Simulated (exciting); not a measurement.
# X-ray absorption near the S K edge of Ag₃SI, electron and core hole interacting

Ag₃SI (space group Pm3̄m, No. 221), with a = 4.890 Å. The absorbing S atom has six Ag at 2.44 Å as nearest neighbours. The S K edge comes from the Bethe–Salpeter equation on LDA bands in exciting, an all-electron program, with 40 empty bands on 3 × 3 × 3 k-points and a Lorentzian half width of 0.45 eV. The curves differ in how much of the interaction between the excited electron and the core hole they keep.

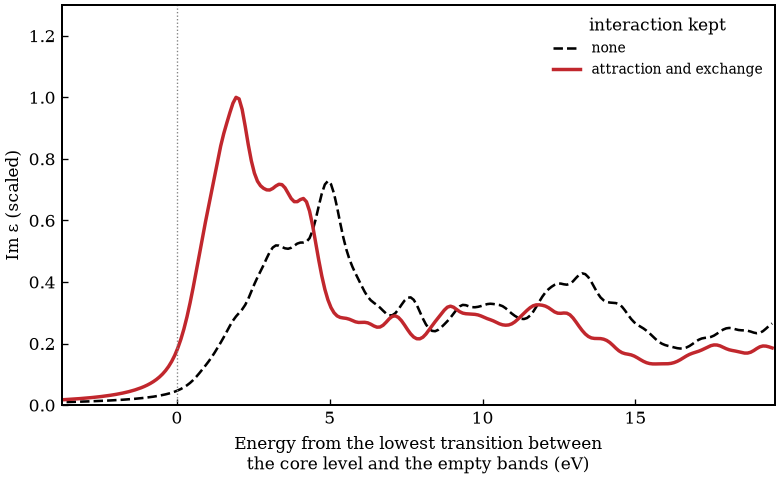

In the range drawn the curve without any interaction is highest at 4.9 eV, the one with the full interaction at 2.0 eV. Of the absorption drawn, the part below 3 eV rises from 12 to 32 %: the attraction between the electron and the hole moves weight down. The first bright line lies 0.2 eV above the plot's zero but 0.1 eV below the lowest transition that this mesh of k-points holds: the core hole attracts the electron, but whether it binds it this run doesn't tell. On 27 k-points such energies aren't converged. Fine structure above the first lines is partly a ripple of the mesh.

Values given without a source come from calculations.

Measured cost of this study's runs, whether or not they are used above (exciting, LDA, LAPW, Ag3SI, 5 atoms, k-mesh 3×3×3), on shared hosts:

| run | empty bands | hardware | runs | wall time |
| --- | --- | --- | --- | --- |
| SCF | – | 4 MPI ranks of Arm Neoverse V2 | 2 | 33 s each |
| core-level BSE | 40 | 4 MPI ranks of Arm Neoverse V2 | 1 | 10 min |
| independent-particle core spectrum, from stored matrix elements | 40 | 4 threads of Arm Neoverse V2 | 1 | 1.5 s |

Each time is that of one step. Some steps read the files of earlier runs, which need not all be listed here.
